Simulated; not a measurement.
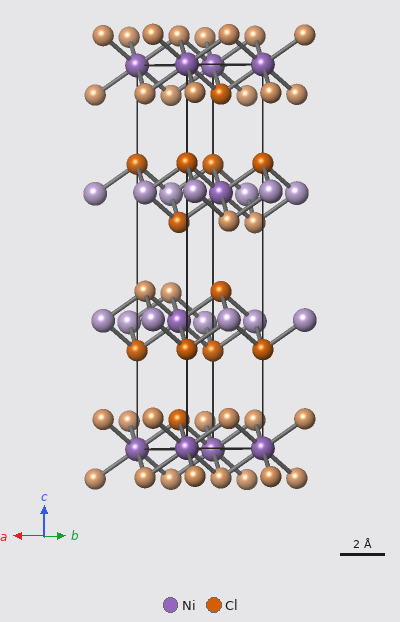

*The input geometry (ball-and-stick view of the cell 3 times as large as that of the calculation, set on its symmetry axes, seen at an oblique angle; neighbours outside the cell are drawn fainter).*

Near neighbours in the crystal (not all of them lie inside the picture): Ni has 6 Cl at 2.43 Å; Cl has 3 Ni at 2.43 Å.

# Geometry relaxation, with input and output: NiCl₂ (part 1 of 2)

The run: geometry relaxation of NiCl₂ (R-3m, 3 atoms in the cell). Method and program: DFT PBE+U+D3(BJ), scalar-relativistic, plane waves, PAW, Ueff = 6.2 eV on Ni d, spin-polarised.

The structure derives from an entry of the Crystallography Open Database. Figures and captions count atoms from 1; the log counts them from 0 in places.

Log:
```
basis.fft_grid_basis auto: the FFT boxes are laid along the combinations [[1, 0, -1], [0, 1, -1], [0, 0, 1]] of the cell's own vectors, 3.518, 3.518 and 6.181 Å long. The dense box has 24×24×45 points. Along the cell's own vectors, as sized, it would have 45×45×45, 3.52 times as many. Of the 12 symmetry operations that the crystal satisfies within crystal.symmetry.tolerance (time reversal apart; of a slab, those that keep its plane) the dense box along the cell's own vectors carries 12, and the one as laid loses 8 of those. basis.fft_grid_basis: typed keeps the cell's own vectors: state it where this run's energies or levels are differenced outside the engine with another run's, or held beside a run that keeps those vectors.
Ni: projections on atomic orbitals take those of the free atom [Ne] 3s2 3p6 3d8 4s2, of charge +0.00 (hamiltonian.pseudopotentials.projection_atoms); the dataset's partial waves leave at most 1.6e-6 of an orbital's norm unspanned inside its sphere
Cl: projections on atomic orbitals take those of the free atom [Ne] 3s2 3p5, of charge +0.00 (hamiltonian.pseudopotentials.projection_atoms); the dataset's partial waves leave at most 2.1e-7 of an orbital's norm unspanned inside its sphere
hamiltonian.hubbard.sites[].starting_ns: atoms 0 take their starting occupation matrices from start.occupation_matrices, whose run converged (SHA-256 )
Engine: dft, x86_64-unknown-linux-gnu
Pseudopotentials: kind: paw
Pseudopotential: Ni, paw, valence charge 18, recommended cutoff 420 eV (normal), Ni.paw
Pseudopotential: Cl, paw, valence charge 7, recommended cutoff 420 eV (normal), Cl.paw
Functional definition: PBE
  parameter kappa = 0.804
  parameter beta = 0.06672455060314922
  exchange = pbe_x(kappa = kappa, mu = beta*pi^2/3)
  correlation = pbe_c(beta = beta)
Crystal: 3 atoms, lattice volume = 62.559 Å³
Basis set: ecut = 420 eV, 1231 PW (Γ), FFT grids on a1−a3, a2−a3, a3, exchange–correlation on 48×48×90 points (8 copies of the dense FFT grid, shifted against one another)
Bands: 21, of which v1, the nominal top of the filled ones, is band 16 counted from 1 (15 counted from 0)
Symmetry: 12 space group operations
Space group: R-3m (ITA 166), of the structure as read, at distance tolerance 4.0e-5 Å
Magnetic group: BNS 166.97 (UNI 1327), of the structure as read, at distance tolerance 4.0e-5 Å
k-points: 65 of 512
Non-local potential: Ni, projectors of the file, l = 0: 3, l = 1: 2, l = 2: 3, l = 3: 1
Non-local potential: Cl, projectors of the file, l = 0: 2, l = 1: 2, l = 2: 2
PAW form: soft (Blöchl's): semilocal exchange-correlation on the pseudo side does not see the compensation charge
PAW one-centre angular grid: Ni, 590 points (default); XC on 64 Gauss nodes
PAW one-centre angular grid: Cl, 110 points (default); XC on 64 Gauss nodes
Initial density: superposition of atomic densities (chi_scale 0.1, normalization cell, long waves kept (reshape's long-wave potential 0.25 eV rms))
Starting moments: Σ|m| = 1.86 μB on 1 of 3 sites
Initial wavefunctions: pseudopotential atomic-orbital guess
Functional: x = pbe(κ = 0.804, μ = 0.2195149727645171), c = pbe(β = 0.06672455060314922)
SCF iter   1: F=—  HF=-8007.783804 eV  |F-HF|=—  |Δ(HF+E_count)|=         —  Δρ=2.54e-1 (↑6.56e-2 ↓2.54e-1)  dr2=6.29e1  dr2_m=5.30e0  M=0.809 μB ∫|m|=0.819 μB  β_m=0.30  ethr=3.10e-3  ⟨swp⟩=5.6  Hψ=12430  notcnv=0
preconditioner: auto → Kerker (q_TF=auto, 2.440 Å⁻¹)  [metal: Δε(μ)=0.005 eV  Ē_g=13.507 eV  σ=0.050 eV  W_gap=0.06  n_scr=16 (ndim 8)  ℏωp=23.0 eV  f_vac=0.097  D(μ)=5.68/eV (n_scr^D=60)]
spin=Collinear: Kerker preconditioning applied to the charge; magnetization (m = ρ↑ − ρ↓) channel mixes plain (no charge-response kernel on spin).
SCF iter   2: F=—  HF=-8000.527444 eV  |F-HF|=—  |Δ(HF+E_count)|=    7.26e0  Δρ=7.56e-2 (↑2.32e-2 ↓7.56e-2)  dr2=1.94e0  dr2_m=7.45e-1  M=2.000 μB ∫|m|=2.005 μB  β_m=1.00  ethr=3.10e-3  ⟨swp⟩=3.9  Hψ=8650  notcnv=0  defer=57
preconditioner: auto → none  [insulator: Δε(μ)=2.261 eV  Ē_g=12.204 eV  σ=0.050 eV  W_gap=1.00  n_scr=16 (ndim 8)  ℏωp=23.0 eV  f_vac=0.070  D(μ)=0.00/eV (n_scr^D=0)  ε∞_Penn≈4.6]
SCF iter   3: F=—  HF=-7999.510472 eV  |F-HF|=—  |Δ(HF+E_count)|=    1.02e0  Δρ=2.69e-2 (↑2.09e-2 ↓2.69e-2)  dr2=2.88e-1  dr2_m=1.24e-2  M=2.000 μB ∫|m|=2.028 μB  β_m=1.00  ethr=3.10e-3  ⟨swp⟩=3.1  Hψ=6541  notcnv=0  defer=120
SCF iter   4: F=—  HF=-7999.705196 eV  |F-HF|=—  |Δ(HF+E_count)|=   1.95e-1  Δρ=1.27e-2 (↑1.27e-2 ↓1.21e-2)  dr2=6.45e-2  dr2_m=6.17e-4  M=2.000 μB ∫|m|=2.032 μB  β_m=0.30  ethr=9.01e-4  ⟨swp⟩=2.5  Hψ=5753  notcnv=0  defer=120
Mixer restart at iter 4: flushing history
spin-set hold released at iteration 4 (site moments contracting): the magnetisation degrees of freedom join the quasi-Newton model from the next iteration; the mixer history was flushed
SCF iter   5: F=—  HF=-7999.899751 eV  |F-HF|=—  |Δ(HF+E_count)|=   1.95e-1  Δρ=8.75e-3 (↑8.75e-3 ↓8.52e-3)  dr2=2.70e-2  dr2_m=1.12e-3  M=2.000 μB ∫|m|=2.033 μB  β_m=0.65  ethr=2.01e-4  ⟨swp⟩=2.0  Hψ=5203  notcnv=0  defer=120
SCF iter   6: F=—  HF=-8000.127207 eV  |F-HF|=—  |Δ(HF+E_count)|=   2.27e-1  Δρ=6.15e-3 (↑1.69e-3 ↓6.15e-3)  dr2=3.46e-2  dr2_m=3.07e-3  M=2.000 μB ∫|m|=2.035 μB  β_m=0.69  ethr=8.43e-5  ⟨swp⟩=2.6  Hψ=5362  notcnv=0  defer=120
SCF iter   7: F=—  HF=-8000.130370 eV  |F-HF|=—  |Δ(HF+E_count)|=   3.16e-3  Δρ=5.04e-3 (↑3.20e-3 ↓5.04e-3)  dr2=4.02e-2  dr2_m=6.05e-4  M=2.000 μB ∫|m|=2.032 μB  β_m=0.69  ethr=8.43e-5  ⟨swp⟩=2.8  Hψ=6177  notcnv=0  defer=120
Mixer restart at iter 7: flushing history
SCF iter   8: F=—  HF=-8000.121329 eV  |F-HF|=—  |Δ(HF+E_count)|=         —  Δρ=1.63e-4 (↑1.17e-4 ↓1.63e-4)  dr2=1.00e-4  dr2_m=1.02e-6  M=2.000 μB ∫|m|=2.033 μB  β_m=0.69  ethr=8.43e-5  ⟨swp⟩=2.1  Hψ=4462  notcnv=0  defer=120
SCF iter   9: F=—  HF=-8000.121430 eV  |F-HF|=—  |Δ(HF+E_count)|=   1.01e-4  Δρ=3.41e-4 (↑1.11e-4 ↓3.41e-4)  dr2=2.15e-4  dr2_m=1.60e-5  M=2.000 μB ∫|m|=2.033 μB  β_m=0.69  ethr=3.13e-7  ⟨swp⟩=2.3  Hψ=5176  notcnv=0  defer=120
SCF iter  10: F=—  HF=-8000.121416 eV  |F-HF|=—  |Δ(HF+E_count)|=   1.45e-5  Δρ=1.85e-4 (↑1.85e-4 ↓1.49e-4)  dr2=6.53e-5  dr2_m=2.84e-7  M=2.000 μB ∫|m|=2.033 μB  β_m=0.59  ethr=3.13e-7  ⟨swp⟩=2.0  Hψ=3910  notcnv=0  defer=120
SCF iter  11: F=—  HF=-8000.121405 eV  |F-HF|=—  |Δ(HF+E_count)|=   1.07e-5  Δρ=1.75e-4 (↑4.73e-5 ↓1.75e-4)  dr2=1.90e-5  dr2_m=2.85e-6  M=2.000 μB ∫|m|=2.033 μB  β_m=0.52  ethr=2.04e-7  ⟨swp⟩=2.1  Hψ=4167  notcnv=0  defer=120
SCF iter  12: F=—  HF=-8000.121404 eV  |F-HF|=—  |Δ(HF+E_count)|=   1.22e-6  Δρ=9.06e-5 (↑2.22e-5 ↓9.06e-5)  dr2=5.04e-6  dr2_m=7.96e-7  M=2.000 μB ∫|m|=2.033 μB  β_m=0.66  ethr=5.93e-8  ⟨swp⟩=2.0  Hψ=3169  notcnv=0  defer=120
SCF iter  13: F=—  HF=-8000.121404 eV  |F-HF|=—  |Δ(HF+E_count)|=   2.11e-7  Δρ=2.69e-5 (↑3.85e-6 ↓2.69e-5)  dr2=4.39e-7  dr2_m=8.62e-8  M=2.000 μB ∫|m|=2.033 μB  β_m=0.66  ethr=1.58e-8  ⟨swp⟩=2.1  Hψ=3737  notcnv=0  defer=120
iter 14 did not close the SCF: its close was put off until two iterations running show no level that it waits for move by more than its bar (scf_convergence_deferred on its scf_iter line)
SCF iter  14: F=-8000.121404 eV  HF=-8000.121404 eV  |F-HF|=4.85e-9  |Δ(HF+E_count)|=   6.81e-9  Δρ=3.59e-6 (↑1.40e-6 ↓3.59e-6)  dr2=6.80e-9  dr2_m=1.84e-9  M=2.000 μB ∫|m|=2.033 μB  β_m=0.63  ethr=3.13e-10  ⟨swp⟩=7.7  Hψ=13222  notcnv=0
iter 15 did not close the SCF: its close was put off until two iterations running show no level that it waits for move by more than its bar (scf_convergence_deferred on its scf_iter line)
SCF iter  15: F=-8000.121404 eV  HF=-8000.121404 eV  |F-HF|=1.09e-11  |Δ(HF+E_count)|=  3.75e-10  Δρ=4.99e-7 (↑3.41e-7 ↓4.99e-7)  dr2=1.43e-10  dr2_m=6.07e-11  M=2.000 μB ∫|m|=2.033 μB  β_m=0.81  ethr=2.12e-11  ⟨swp⟩=1.8  Hψ=7844  notcnv=0
SCF iter  16: F=-8000.121404 eV  HF=-8000.121404 eV  |F-HF|=4.55e-12  |Δ(HF+E_count)|=  9.46e-11  Δρ=1.26e-7 (↑7.61e-8 ↓1.26e-7)  dr2=3.28e-12  dr2_m=3.83e-12  M=2.000 μB ∫|m|=2.033 μB  ethr=1.00e-12  ⟨swp⟩=1.0  Hψ=6995  notcnv=0
SCF 1 converged in 16 iterations: F = -8000.121404 eV  dr2 = 3.28e-12
  greatest PAW one-centre occupation: 1.002 electrons in one spin orbital (limit 2), on the Ni atom at site 0 (counted from 0), in its partial waves of l = 1
relax step   1: F+E_penalty+E_count = -8000.12140354 eV  Δ(F+E_penalty+E_count) = +0.000e0 eV  max|allowed force component| = 2.528e-2 eV/Å  Δτ_max = 0.0000 Å  P = -0.383 GPa  Ω = 62.559 Å³  fix = [volume]  reactions: volume -0.383 GPa  (16 SCF iters, dr2 threshold 1.00e-7 eV, accepted)
Initial density: handed on by an earlier stage of this run
Starting moments: Σ|m| = 1.86 μB on 1 of 3 sites; this step starts from the density that it was given
Initial wavefunctions: those handed on with the density
iter 1 solved again at ethr=2.72e-7 eV; its pass at ethr=3.10e-3 eV (dr2=8.70e-5 eV) is discarded
SCF iter   1: F=—  HF=-8000.121896 eV  |F-HF|=—  |Δ(HF+E_count)|=         —  Δρ=5.23e-4 (↑1.90e-4 ↓5.23e-4)  dr2=7.23e-5  dr2_m=3.84e-5  M=2.000 μB ∫|m|=2.033 μB  β_m=0.30  ethr=2.72e-7  ⟨swp⟩=3.0  Hψ=16170  notcnv=0
preconditioner: auto → none  [insulator: Δε(μ)=3.049 eV  Ē_g=12.417 eV  σ=0.050 eV  W_gap=1.00  n_scr=16 (ndim 8)  ℏωp=23.0 eV  f_vac=0.135  D(μ)=0.00/eV (n_scr^D=0)  ε∞_Penn≈4.4]
SCF iter   2: F=—  HF=-8000.121969 eV  |F-HF|=—  |Δ(HF+E_count)|=   7.36e-5  Δρ=3.65e-4 (↑1.32e-4 ↓3.65e-4)  dr2=2.08e-5  dr2_m=1.93e-5  M=2.000 μB ∫|m|=2.033 μB  β_m=0.41  ethr=2.26e-7  ⟨swp⟩=2.0  Hψ=3374  notcnv=0
SCF iter   3: F=—  HF=-8000.122031 eV  |F-HF|=—  |Δ(HF+E_count)|=   6.13e-5  Δρ=2.10e-4 (↑7.68e-5 ↓2.10e-4)  dr2=1.29e-5  dr2_m=5.86e-6  M=2.000 μB ∫|m|=2.033 μB  β_m=0.45  ethr=6.50e-8  ⟨swp⟩=2.3  Hψ=4488  notcnv=0
SCF iter   4: F=—  HF=-8000.122053 eV  |F-HF|=—  |Δ(HF+E_count)|=   2.24e-5  Δρ=4.53e-5 (↑1.95e-5 ↓4.53e-5)  dr2=7.23e-7  dr2_m=2.64e-7  M=2.000 μB ∫|m|=2.033 μB  β_m=0.43  ethr=4.03e-8  ⟨swp⟩=2.1  Hψ=4453  notcnv=0
SCF iter   5: F=—  HF=-8000.122054 eV  |F-HF|=—  |Δ(HF+E_count)|=   9.23e-7  Δρ=1.02e-5 (↑5.51e-6 ↓1.02e-5)  dr2=4.46e-8  dr2_m=1.72e-8  M=2.000 μB ∫|m|=2.033 μB  β_m=0.62  ethr=2.26e-9  ⟨swp⟩=2.1  Hψ=4518  notcnv=0
SCF iter   6: F=—  HF=-8000.122054 eV  |F-HF|=—  |Δ(HF+E_count)|=   5.55e-8  Δρ=1.30e-6 (↑1.23e-6 ↓1.30e-6)  dr2=1.00e-9  dr2_m=5.49e-10  M=2.000 μB ∫|m|=2.033 μB  β_m=0.59  ethr=1.39e-10  ⟨swp⟩=2.0  Hψ=4536  notcnv=0
SCF iter   7: F=—  HF=-8000.122054 eV  |F-HF|=—  |Δ(HF+E_count)|=   1.24e-9  Δρ=5.06e-7 (↑4.51e-7 ↓5.06e-7)  dr2=2.60e-11  dr2_m=1.08e-10  M=2.000 μB ∫|m|=2.033 μB  β_m=0.59  ethr=3.13e-12  ⟨swp⟩=1.6  Hψ=8012  notcnv=0
Mixer restart at iter 7: flushing history
SCF iter   8: F=—  HF=-8000.122054 eV  |F-HF|=—  |Δ(HF+E_count)|=         —  Δρ=4.91e-7 (↑4.38e-7 ↓4.91e-7)  dr2=2.57e-11  dr2_m=1.01e-10  M=2.000 μB ∫|m|=2.033 μB  β_m=0.59  ethr=1.00e-12  ⟨swp⟩=1.0  Hψ=2730  notcnv=0
SCF iter   9: F=—  HF=-8000.122058 eV  |F-HF|=—  |Δ(HF+E_count)|=   3.75e-6  Δρ=4.04e-5 (↑1.89e-7 ↓4.04e-5)  dr2=1.80e-7  dr2_m=2.35e-7  M=2.000 μB ∫|m|=2.033 μB  β_m=0.80  ethr=1.00e-12  ⟨swp⟩=2.3  Hψ=4531  notcnv=0
SCF iter  10: F=—  HF=-8000.122061 eV  |F-HF|=—  |Δ(HF+E_count)|=   3.06e-6  Δρ=5.22e-5 (↑1.46e-6 ↓5.22e-5)  dr2=2.83e-7  dr2_m=4.09e-7  M=2.000 μB ∫|m|=2.033 μB  β_m=0.26  ethr=1.00e-12  ⟨swp⟩=4.2  Hψ=8939  notcnv=0
SCF iter  11: F=—  HF=-8000.122062 eV  |F-HF|=—  |Δ(HF+E_count)|=   1.60e-6  Δρ=1.31e-5 (↑4.36e-6 ↓1.31e-5)  dr2=1.16e-7  dr2_m=2.37e-8  M=2.000 μB ∫|m|=2.033 μB  β_m=0.46  ethr=1.00e-12  ⟨swp⟩=5.0  Hψ=11861  notcnv=0
SCF iter  12: F=-8000.122066 eV  HF=-8000.122066 eV  |F-HF|=1.48e-8  |Δ(HF+E_count)|=   3.18e-6  Δρ=4.08e-6 (↑3.70e-6 ↓4.08e-6)  dr2=1.08e-8  dr2_m=4.68e-9  M=2.000 μB ∫|m|=2.033 μB  ethr=1.00e-12  ⟨swp⟩=5.2  Hψ=12224  notcnv=0
SCF 2 converged in 12 iterations: F = -8000.122066 eV  dr2 = 1.08e-8
relax step   2: F+E_penalty+E_count = -8000.12206558 eV  Δ(F+E_penalty+E_count) = -6.620e-4 eV  max|allowed force component| = 1.506e-2 eV/Å  Δτ_max = 0.0018 Å  P = -0.392 GPa  Ω = 62.559 Å³  energy of the carried Pulay correction = -5.305e-18 eV  fix = [volume]  reactions: volume -0.392 GPa  (12 SCF iters, dr2 threshold 3.00e-7 eV, accepted)
iter 1 solved again at ethr=1.71e-8 eV; its pass at ethr=3.10e-3 eV (dr2=5.46e-6 eV) is discarded
```

The PBE+U+D3(BJ) fixed-volume relaxation behind this (3 atoms in its input) took 12 s of wall time on 4 threads of Intel Xeon Platinum 8488C (Sapphire Rapids), with a peak memory of 0.58 GiB. Command: `dft run input.yaml --threads 4 --pin off --max-ram 10240MiB --backend cpu --events-out ev --progress --plain --runs-dir out`. The host was shared, so the time is rough. The program was a development build.
